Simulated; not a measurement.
# Ga2FeSe4: parallel and opposed starts, part 2 of 3

Aim: find out whether Ga2FeSe4 carries moments, and which collinear order costs least.

Plane-wave spin-polarised DFT; first run at PBEsol with U = 3.6 eV on Fe d; each input names its own settings.

So far, largest site moment (μB): step 2 (order 1, typed as ferro +) 3.37.

## 3. Order 2, typed as antiferro q=(1/2,1/2,1/2) +−

Level of this step: PBEsol with U = 3.6 eV on Fe d; plane-wave spin-polarised DFT, collinear, default PAW files, self-consistent single point.

Wavevectors q are in fractions of the reciprocal vectors of the first cell as typed.

Opposed moments come next; the k mesh has the same density, so that energies compare.

The shells start from the occupation matrices of the lowest run so far, in the hope that the orders share one orbital state.

This order needs a doubled cell of 14 atoms.

Contents of input.yaml:

```yaml
crystal:
  lattice:
    - [11.033064, 0.0, 0.0]
    - [5.516532, 5.516532, 0.0]
    - [5.516532, 0.0, 5.744866]
  atoms:
    - { symbol: Ga, position: [0.5, 0.5, 0.5] }
    - { symbol: Ga, position: [0.0, 0.5, 0.5] }
    - { symbol: Ga, position: [0.0, 0.0, 0.5] }
    - { symbol: Ga, position: [0.5, 0.0, 0.5] }
    - { symbol: Fe, position: [0.0, 0.0, 0.0], spin: 4.0 }
    - { symbol: Fe, position: [0.5, 0.0, 0.0], spin: -4.0 }
    - { symbol: Se, position: [0.8812835, 0.741215, 0.237433] }
    - { symbol: Se, position: [0.3812835, 0.741215, 0.237433] }
    - { symbol: Se, position: [0.8812835, 0.258785, 0.237433] }
    - { symbol: Se, position: [0.3812835, 0.258785, 0.237433] }
    - { symbol: Se, position: [0.3775015, 0.741215, 0.762567] }
    - { symbol: Se, position: [0.8775015, 0.741215, 0.762567] }
    - { symbol: Se, position: [0.8599315, 0.258785, 0.762567] }
    - { symbol: Se, position: [0.3599315, 0.258785, 0.762567] }
magnetization:
  spin_polarized: true
kpoints:
  mp_grid: { grid: [3, 6, 6] }
hamiltonian:
  xc: pbesol
  hubbard:
    occupation_matrices:
      a2_more:
        matrix:
          - [0.9968, 0.0, 0.0, 0.0, 0.0]
          - [0.0, 0.9921, 0.0, 0.0, 0.0]
          - [0.0, 0.0, 0.9921, 0.0, 0.0]
          - [0.0, 0.0, 0.0, 0.9871, 0.0]
          - [0.0, 0.0, 0.0, 0.0, 0.9888]
      a2_less:
        matrix:
          - [0.0687, 0.0, 0.0, 0.0, 0.0]
          - [0.0, 0.1705, 0.0, 0.0, 0.0]
          - [0.0, 0.0, 0.1705, 0.0, 0.0]
          - [0.0, 0.0, 0.0, 0.9596, 0.0]
          - [0.0, 0.0, 0.0, 0.0, 0.1049]
    sites:
      - { site: 4, l: d, u_eff: 3.6, starting_ns: [{ spin: up, occupation_matrix: a2_more }, { spin: down, occupation_matrix: a2_less }] }
      - { site: 5, l: d, u_eff: 3.6, starting_ns: [{ spin: up, occupation_matrix: a2_less }, { spin: down, occupation_matrix: a2_more }] }
    projectors: ortho-atomic
scf:
  occupations: { method: fermi_dirac, width: 0.02 }
  lower_state_search: "off"
checkpoint:
  write: ground.run
  compress: false
  write_wavefunctions: false
  write_every: 100000
```

Started as:

```console
$ dft run input.yaml --threads 4 --pin off --max-ram 8192MiB --backend cpu --events-out ev --progress --plain --runs-dir out
```

Numbers of over 12 decimals in the logs are rounded to 6 here.

Output:

```text
[...]
Crystal: 14 atoms, lattice volume = 349.657 Å³
Basis set: ecut = 420 eV, 6831 PW (Γ)
Bands: 132, of which v1, the nominal top of the filled ones, is band 106 counted from 1 (105 counted from 0)
Symmetry: 8 space group operations
[...]
k-points: 20 of 108 (time reversal used)
[...]
Starting moments: Σ|m| = 8 μB on 2 of 14 sites
Starting magnetic order: antiferromagnet; a translation exchanges its spin sublattices: spin-degenerate at every k-point
[...]
the translation (0.5, 0, 0) carries every atom to within crystal.symmetry.tolerance of an atom of its element with the starting moment reversed, but both spin channels are solved: the dense FFT box has an odd point count along it
SCF iter   1: F=—  HF=-67268.674129 eV  |F-HF|=—  |Δ(HF+E_count)|=         —  Δρ=4.11e-2 (↑4.11e-2 ↓4.11e-2)  dr2=1.71e1  dr2_m=2.08e0  M=0.000 μB ∫|m|=7.522 μB  β_m=0.30  ethr=3.10e-3  ⟨swp⟩=6.0  Hψ=18106  notcnv=0  defer=85
[...]
SCF iter  14: F=-67267.106906 eV  HF=-67267.106906 eV  |F-HF|=9.98e-9  |Δ(HF+E_count)|=   5.01e-8  Δρ=1.08e-6 (↑1.08e-6 ↓8.29e-7)  dr2=8.89e-9  dr2_m=7.82e-10  M=0.000 μB ∫|m|=7.932 μB  ethr=4.72e-11  ⟨swp⟩=3.0  Hψ=13285  notcnv=0
SCF 1 converged in 14 iterations: F = -67267.106906 eV  dr2 = 8.89e-9
[...]
SCF converged after 14 iterations
Magnetization: 0.0000 μB (106.0000 up, 106.0000 down)
Absolute magnetization: 7.9275 μB (∫|ρ↑−ρ↓|, with the PAW one-centre terms)
[...]
Per-site moments (μB) at R_I (Å): [(1.357805247541429e-8, 1.017465), (1.3578052460837729e-8, 1.017465), (1.3578052269720072e-8, 1.017465), (1.3578052331582797e-8, 1.017465), (3.362634, 1.005063), (-3.362638, 1.005063), (0.027582, 1.005063), (-0.027581, 1.005063), (0.027582, 1.005063), (-0.027581, 1.005063), (0.027582, 1.005063), (-0.027581, 1.005063), (0.027582, 1.005063), (-0.027581, 1.005063)]
Free energy (F): -67267.106906 eV
[...]
Internal energy: -67267.106906 eV  (E = F + TS)
E sigma→0 (E₀):  -67267.106906 eV
Fermi energy:    6.978277 eV
[...]
--- Specified on-site occupations, and those of the state reported ---
  electrons in the specified blocks: 12.8622 specified, 12.8676 found
  site 4 (l=d) ↓: largest change of an orbital's occupation 0.0024; electrons 1.4742 specified, 1.4777 found; spectral distance 0.0026
  site 5 (l=d) ↑: largest change of an orbital's occupation 0.0024; electrons 1.4742 specified, 1.4777 found; spectral distance 0.0026
[...]
Occupation matrices written to <dir>
```

It took 81 s on 4 threads of Arm Neoverse V1, shared host; peak memory 2.3 GiB; 5.4 min of CPU time.

Site moment by atom:

```csv
atom,site moment (μB)
Ga1,0.00
Ga2,0.00
Ga3,0.00
Ga4,0.00
Fe5,3.36
Fe6,-3.36
Se7,0.03
Se8,-0.03
Se9,0.03
Se10,-0.03
Se11,0.03
Se12,-0.03
Se13,0.03
Se14,-0.03
```

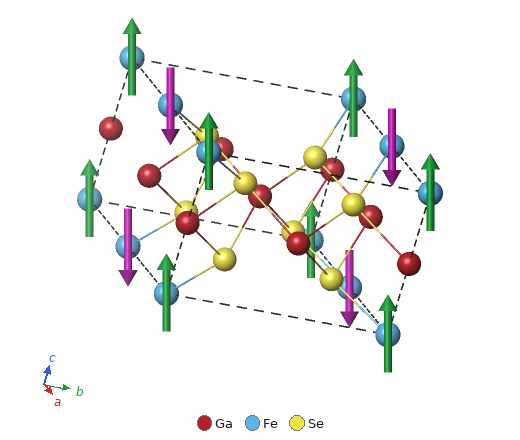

Site moment as arrows, the longest 3.36 μB. Up and down stand for the sign. Arrows give size and sign along the axis of quantisation, drawn up and down the page. The two directions have two colours. Bonds to atoms that aren't drawn are left out. Some periodic images of atoms are drawn too.

The run ends antiferromagnetic, with moments up to 3.36 μB, 1.04 meV an atom below the first run in free energy.

## 4. Run 3 (antiferro q=(0,0,1/2) +−)

A self-consistent run from these starting moments shows which magnetic state they lead to.

To compare like with like, the orbital state of the lowest run so far is carried over.

This order needs a doubled cell of 14 atoms.

This run holds the same structure in another cell (a 11.033 → 5.517 Å, b 7.802 → 5.517 Å, c 7.965 → 11.490 Å, α 60.7 → 90.0°, β 46.2 → 90.0°, γ 45.0 → 90.0°).

Contents of input.yaml:

```yaml
crystal:
  lattice:
    - [5.516532, 0.0, 0.0]
    - [0.0, 5.516532, 0.0]
    - [0.0, 0.0, 11.489732]
  atoms:
    - { symbol: Ga, position: [0.0, 0.5, 0.25] }
    - { symbol: Ga, position: [0.0, 0.5, 0.75] }
    - { symbol: Ga, position: [0.5, 0.0, 0.25] }
    - { symbol: Ga, position: [0.5, 0.0, 0.75] }
    - { symbol: Fe, position: [0.0, 0.0, 0.0], spin: 4.0 }
    - { symbol: Fe, position: [0.0, 0.0, 0.5], spin: -4.0 }
    - { symbol: Se, position: [0.741215, 0.741215, 0.1187165] }
    - { symbol: Se, position: [0.741215, 0.741215, 0.6187165] }
    - { symbol: Se, position: [0.258785, 0.258785, 0.1187165] }
    - { symbol: Se, position: [0.258785, 0.258785, 0.6187165] }
    - { symbol: Se, position: [0.258785, 0.741215, 0.3812835] }
    - { symbol: Se, position: [0.258785, 0.741215, 0.8812835] }
    - { symbol: Se, position: [0.741215, 0.258785, 0.3812835] }
    - { symbol: Se, position: [0.741215, 0.258785, 0.8812835] }
magnetization:
  spin_polarized: true
kpoints:
  mp_grid: { grid: [6, 6, 3] }
hamiltonian:
  xc: pbesol
  hubbard:
    occupation_matrices:
      a2_more:
        matrix:
          - [0.9966, 0.0, 0.0, 0.0, 0.0]
          - [0.0, 0.9919, 0.0, 0.0, 0.0]
          - [0.0, 0.0, 0.9919, 0.0, 0.0]
          - [0.0, 0.0, 0.0, 0.9871, 0.0]
          - [0.0, 0.0, 0.0, 0.0, 0.9886]
      a2_less:
        matrix:
          - [0.0711, 0.0, 0.0, 0.0, 0.0]
          - [0.0, 0.1711, 0.0, 0.0, 0.0]
          - [0.0, 0.0, 0.1711, 0.0, 0.0]
          - [0.0, 0.0, 0.0, 0.9593, 0.0]
          - [0.0, 0.0, 0.0, 0.0, 0.105]
    sites:
      - { site: 4, l: d, u_eff: 3.6, starting_ns: [{ spin: up, occupation_matrix: a2_more }, { spin: down, occupation_matrix: a2_less }] }
      - { site: 5, l: d, u_eff: 3.6, starting_ns: [{ spin: up, occupation_matrix: a2_less }, { spin: down, occupation_matrix: a2_more }] }
    projectors: ortho-atomic
scf:
  occupations: { method: fermi_dirac, width: 0.02 }
  lower_state_search: "off"
checkpoint:
  write: ground.run
  compress: false
  write_wavefunctions: false
  write_every: 100000
```

Output:

```text
[...]
Crystal: 14 atoms, lattice volume = 349.657 Å³
Basis set: ecut = 420 eV, 6795 PW (Γ)
Bands: 132, of which v1, the nominal top of the filled ones, is band 106 counted from 1 (105 counted from 0)
Symmetry: 8 space group operations
[...]
k-points: 20 of 108 (time reversal used)
[...]
Starting moments: Σ|m| = 8 μB on 2 of 14 sites
[...]
Free energy (F): -67267.120718 eV
[...]
Internal energy: -67267.120718 eV  (E = F + TS)
E sigma→0 (E₀):  -67267.120718 eV
Fermi energy:    6.947097 eV
[...]
--- Specified on-site occupations, and those of the state reported ---
  electrons in the specified blocks: 12.8674 specified, 12.8765 found
[...]
Occupation matrices written to <dir>
[key lines of the parts left out:]
SCF converged after 14 iterations
Magnetization: 0.0000 μB (106.0000 up, 106.0000 down)
```

It took 43 s on 4 threads; peak memory 2.1 GiB; 2.7 min of CPU time.

Site moment by atom:

```csv
atom,site moment (μB)
Ga1,0.00
Ga2,0.00
Ga3,0.00
Ga4,0.00
Fe5,3.35
Fe6,-3.35
Se7,0.02
Se8,-0.02
Se9,0.02
Se10,-0.02
Se11,-0.02
Se12,0.02
Se13,-0.02
Se14,0.02
```

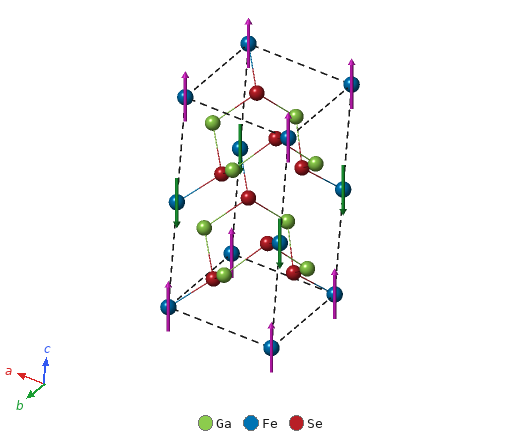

Site moment as arrows, the longest 3.35 μB. Up and down stand for the sign. Arrows give size and sign along the axis of quantisation, drawn up and down the page. The two directions have two colours. Bonds to atoms that aren't drawn are left out. Some periodic images of atoms are drawn too.

The run ends antiferromagnetic, with moments up to 3.35 μB, 2.02 meV an atom below the first run in free energy.

## 5. Start 4: antiferro q=(1/2,1/2,0) +−

The density is converged from the given moments; the state reached depends on that start.

To compare like with like, the orbital state of the lowest run so far is carried over.

The cell is doubled to 14 atoms to hold this order.

This run holds the same structure in another cell (a 5.517 → 11.033 Å, b 5.517 → 7.802 Å, c 11.490 → 5.745 Å, γ 90.0 → 45.0°).

Contents of input.yaml:

```yaml
crystal:
  lattice:
    - [11.033064, 0.0, 0.0]
    - [5.516532, 5.516532, 0.0]
    - [0.0, 0.0, 5.744866]
  atoms:
    - { symbol: Ga, position: [0.75, 0.5, 0.5] }
    - { symbol: Ga, position: [0.25, 0.5, 0.5] }
    - { symbol: Ga, position: [0.25, 0.0, 0.5] }
    - { symbol: Ga, position: [0.75, 0.0, 0.5] }
    - { symbol: Fe, position: [0.0, 0.0, 0.0], spin: 4.0 }
    - { symbol: Fe, position: [0.5, 0.0, 0.0], spin: -4.0 }
    - { symbol: Se, position: [0.0, 0.741215, 0.237433] }
    - { symbol: Se, position: [0.5, 0.741215, 0.237433] }
    - { symbol: Se, position: [0.0, 0.258785, 0.237433] }
    - { symbol: Se, position: [0.5, 0.258785, 0.237433] }
    - { symbol: Se, position: [0.758785, 0.741215, 0.762567] }
    - { symbol: Se, position: [0.258785, 0.741215, 0.762567] }
    - { symbol: Se, position: [0.241215, 0.258785, 0.762567] }
    - { symbol: Se, position: [0.741215, 0.258785, 0.762567] }
magnetization:
  spin_polarized: true
kpoints:
  mp_grid: { grid: [3, 6, 6] }
hamiltonian:
  xc: pbesol
  hubbard:
    occupation_matrices:
      a2_more:
        matrix:
          - [0.9966, 0.0, 0.0, 0.0, 0.0]
          - [0.0, 0.9918, 0.0, 0.0, 0.0]
          - [0.0, 0.0, 0.9918, 0.0, 0.0]
          - [0.0, 0.0, 0.0, 0.9867, 0.0]
          - [0.0, 0.0, 0.0, 0.0, 0.9881]
      a2_less:
        matrix:
          - [0.0713, 0.0, 0.0, 0.0, 0.0]
          - [0.0, 0.1719, 0.0, 0.0, 0.0]
          - [0.0, 0.0, 0.1719, 0.0, 0.0]
          - [0.0, 0.0, 0.0, 0.96, 0.0]
          - [0.0, 0.0, 0.0, 0.0, 0.1081]
    sites:
      - { site: 4, l: d, u_eff: 3.6, starting_ns: [{ spin: up, occupation_matrix: a2_more }, { spin: down, occupation_matrix: a2_less }] }
      - { site: 5, l: d, u_eff: 3.6, starting_ns: [{ spin: up, occupation_matrix: a2_less }, { spin: down, occupation_matrix: a2_more }] }
    projectors: ortho-atomic
scf:
  occupations: { method: fermi_dirac, width: 0.02 }
  lower_state_search: "off"
checkpoint:
  write: ground.run
  compress: false
  write_wavefunctions: false
  write_every: 100000
```

Output:

```text
[...]
Crystal: 14 atoms, lattice volume = 349.657 Å³
Basis set: ecut = 420 eV, 6795 PW (Γ)
Bands: 132, of which v1, the nominal top of the filled ones, is band 106 counted from 1 (105 counted from 0)
Symmetry: 8 space group operations
[...]
k-points: 24 of 108 (time reversal used)
[...]
Starting moments: Σ|m| = 8 μB on 2 of 14 sites
[...]
Free energy (F): -67267.116626 eV
[...]
Internal energy: -67267.116626 eV  (E = F + TS)
E sigma→0 (E₀):  -67267.116626 eV
Fermi energy:    7.006162 eV
[...]
--- Specified on-site occupations, and those of the state reported ---
  electrons in the specified blocks: 12.8764 specified, 12.8745 found
[...]
Occupation matrices written to <dir>
[key lines of the parts left out:]
SCF converged after 14 iterations
Magnetization: -0.0000 μB (106.0000 up, 106.0000 down)
```

Run time: 99 s. Hardware: 4 threads; peak memory 2.5 GiB; 6.6 min of CPU time.

The run ends antiferromagnetic, with moments up to 3.35 μB, 1.73 meV an atom below the first run in free energy.

## 6. Run 5 (antiferro q=(0,1/2,1/2) +−)

The shells start from the occupation matrices of the lowest run so far, in the hope that the orders share one orbital state.

This order needs a doubled cell of 14 atoms.

This run holds the same structure in another cell (a 11.033 → 5.517 Å, b 7.802 → 11.033 Å, c 5.745 → 7.965 Å, α 90.0 → 46.2°, γ 45.0 → 90.0°).

input.yaml, the sections that differ from step 5:

```yaml
crystal:
  lattice:
    - [5.516532, 0.0, 0.0]
    - [0.0, 11.033064, 0.0]
    - [0.0, 5.516532, 5.744866]
  atoms:
    - { symbol: Ga, position: [0.0, 0.0, 0.5] }
    - { symbol: Ga, position: [0.0, 0.5, 0.5] }
    - { symbol: Ga, position: [0.5, 0.75, 0.5] }
    - { symbol: Ga, position: [0.5, 0.25, 0.5] }
    - { symbol: Fe, position: [0.0, 0.0, 0.0], spin: 4.0 }
    - { symbol: Fe, position: [0.0, 0.5, 0.0], spin: -4.0 }
    - { symbol: Se, position: [0.741215, 0.251891, 0.237433] }
    - { symbol: Se, position: [0.741215, 0.751891, 0.237433] }
    - { symbol: Se, position: [0.258785, 0.010676, 0.237433] }
    - { symbol: Se, position: [0.258785, 0.510676, 0.237433] }
    - { symbol: Se, position: [0.258785, 0.989324, 0.762567] }
    - { symbol: Se, position: [0.258785, 0.489324, 0.762567] }
    - { symbol: Se, position: [0.741215, 0.748109, 0.762567] }
    - { symbol: Se, position: [0.741215, 0.248109, 0.762567] }
kpoints:
  mp_grid: { grid: [6, 3, 6] }
# magnetization, hamiltonian, scf, checkpoint: as in step 5
```

Output:

```text
[...]
Crystal: 14 atoms, lattice volume = 349.657 Å³
Basis set: ecut = 420 eV, 6831 PW (Γ)
Bands: 132, of which v1, the nominal top of the filled ones, is band 106 counted from 1 (105 counted from 0)
Symmetry: 4 space group operations
[...]
k-points: 32 of 108 (time reversal used)
[...]
Starting moments: Σ|m| = 8 μB on 2 of 14 sites
[...]
Free energy (F): -67267.125978 eV
[...]
Internal energy: -67267.125978 eV  (E = F + TS)
E sigma→0 (E₀):  -67267.125978 eV
Fermi energy:    6.904829 eV
[...]
--- Specified on-site occupations, and those of the state reported ---
  electrons in the specified blocks: 12.8764 specified, 12.8824 found
[...]
Occupation matrices written to <dir>
[key lines of the parts left out:]
SCF converged after 18 iterations
Magnetization: 0.0000 μB (106.0000 up, 106.0000 down)
```

It took 2.7 min on 4 threads; peak memory 2.9 GiB.

The run ends antiferromagnetic, with moments up to 3.35 μB, 2.40 meV an atom below the first run in free energy.

## 7. Order 6, typed as antiferro q=(0,0,1/2) +−

An open shell under U can end in several orbital states, so this order is run again from the occupation matrices of the lowest run so far.

Contents of input.yaml:

```yaml
crystal:
  lattice:
    - [5.516532, 0.0, 0.0]
    - [0.0, 5.516532, 0.0]
    - [0.0, 0.0, 11.489732]
  atoms:
    - { symbol: Ga, position: [0.0, 0.5, 0.25] }
    - { symbol: Ga, position: [0.0, 0.5, 0.75] }
    - { symbol: Ga, position: [0.5, 0.0, 0.25] }
    - { symbol: Ga, position: [0.5, 0.0, 0.75] }
    - { symbol: Fe, position: [0.0, 0.0, 0.0], spin: 4.0 }
    - { symbol: Fe, position: [0.0, 0.0, 0.5], spin: -4.0 }
    - { symbol: Se, position: [0.741215, 0.741215, 0.1187165] }
    - { symbol: Se, position: [0.741215, 0.741215, 0.6187165] }
    - { symbol: Se, position: [0.258785, 0.258785, 0.1187165] }
    - { symbol: Se, position: [0.258785, 0.258785, 0.6187165] }
    - { symbol: Se, position: [0.258785, 0.741215, 0.3812835] }
    - { symbol: Se, position: [0.258785, 0.741215, 0.8812835] }
    - { symbol: Se, position: [0.741215, 0.258785, 0.3812835] }
    - { symbol: Se, position: [0.741215, 0.258785, 0.8812835] }
magnetization:
  spin_polarized: true
kpoints:
  mp_grid: { grid: [6, 6, 3] }
hamiltonian:
  xc: pbesol
  hubbard:
    occupation_matrices:
      a2_more:
        matrix:
          - [0.9965, 0.0, 0.0, 0.0, 0.0]
          - [0.0, 0.9917, 0.0, 0.0, 0.0]
          - [0.0, 0.0, 0.9917, 0.0, 0.0]
          - [0.0, 0.0, 0.0, 0.9868, 0.0]
          - [0.0, 0.0, 0.0, 0.0, 0.9883]
      a2_less:
        matrix:
          - [0.0712, 0.0, 0.0, -0.0065, 0.0]
          - [0.0, 0.1732, 0.0, 0.0, 0.0]
          - [0.0, 0.0, 0.1766, 0.0, 0.0]
          - [-0.0065, 0.0, 0.0, 0.9592, 0.0]
          - [0.0, 0.0, 0.0, 0.0, 0.106]
    sites:
      - { site: 4, l: d, u_eff: 3.6, starting_ns: [{ spin: up, occupation_matrix: a2_more }, { spin: down, occupation_matrix: a2_less }] }
      - { site: 5, l: d, u_eff: 3.6, starting_ns: [{ spin: up, occupation_matrix: a2_less }, { spin: down, occupation_matrix: a2_more }] }
    projectors: ortho-atomic
scf:
  occupations: { method: fermi_dirac, width: 0.02 }
  lower_state_search: "off"
checkpoint:
  write: ground.run
  compress: false
  write_wavefunctions: false
  write_every: 100000
```

Output:

```text
Warning: crystal.symmetry: narrowed to the stabiliser of the occupation matrices — unitary ops 8 → 4, anti-unitary 8 → 4; lowered by the specified shells (site 4, l: d), (site 5, l: d); largest admitted image defect 8.9e-16, smallest excluded 1.3e-2 — at a splitting's scale: the group the occupation matrices' own texture admits
[...]
Crystal: 14 atoms, lattice volume = 349.657 Å³
[...]
Free energy (F): -67267.120718 eV
[...]
Internal energy: -67267.120718 eV  (E = F + TS)
E sigma→0 (E₀):  -67267.120718 eV
Fermi energy:    6.947092 eV
[...]
--- Specified on-site occupations, and those of the state reported ---
  electrons in the specified blocks: 12.8824 specified, 12.8766 found
[...]
Occupation matrices written to <dir>
[key lines of the parts left out:]
SCF converged after 16 iterations
Magnetization: 0.0000 μB (106.0000 up, 106.0000 down)
```

It took 77 s on 4 threads; peak memory 2.6 GiB; 5.1 min of CPU time.

The run ends antiferromagnetic, with moments up to 3.35 μB, 2.02 meV an atom below the first run in free energy.

It ends on the same state as the earlier run of this order.

(Part 2 of 3 ends here.)

[Logs and program files are shortened in this print: banners, set-up blocks, solver, clock and traceback lines can be left out without a mark of their own.]

[Logs are printed without paths, hosts, clocks, repeated set-up lines and the standing remarks that a program may print on its own settings, such as how far it seeks lower states.]

[Hosts, paths, dates, database ids (printed as entryN), source tags and the programs' standing remarks are cut or masked in the printed files.]

[Where a cell is said to come from a database of computed structures, the database is the Materials Project.]
